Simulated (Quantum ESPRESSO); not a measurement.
# MoTe₂: electron bands

Two layers of MoTe₂, a = 3.518 Å in the plane. These bands were taken from a PBE calculation by Quantum ESPRESSO (a plane-wave cutoff of 544 eV and 12 × 12 × 1 k-points). Dots are the computed points. Zero is the top of the valence band.

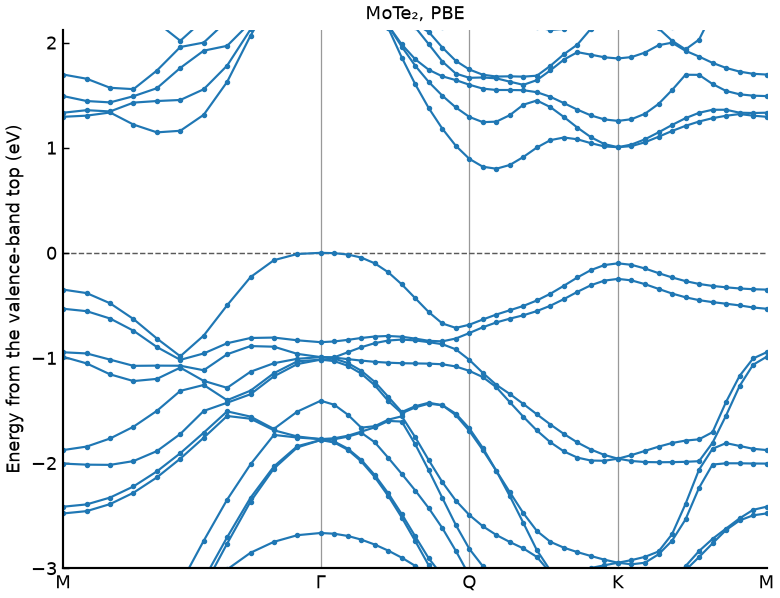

Along this path the valence-band top lies at Γ and the conduction-band bottom between Q and K (about 18 % of the way from Q). The gap between them is 0.80 eV and indirect; the smallest vertical gap is 1.10 eV, at K. Spin–orbit coupling is left out.

```
point  highest filled (eV)  lowest empty (eV)  difference (eV)
    M                −0.35               1.29             1.64
    Γ                 0.00               2.86             2.86
    Q                −0.68               0.89             1.58
    K                −0.10               1.00             1.10
```

Some of these levels lie outside the frame of the plot.

Wall times in the study that this comes from, which may hold more runs than are used here (Quantum ESPRESSO's pw.x, PBE+D3(BJ), Te2Mo, 6 atoms, cutoff 544.2 eV), all on 4 MPI ranks of Intel Xeon 6975P-C (Granite Rapids), shared host:

| run | k-mesh | wall time |
| --- | --- | --- |
| SCF | 12×12×1 | 45 s |
| bands at fixed density | – | 44 s |

Each time is that of one step. Some steps read the files of earlier runs, which need not all be listed here.

[This study's Quantum ESPRESSO runs used version 7.5.]
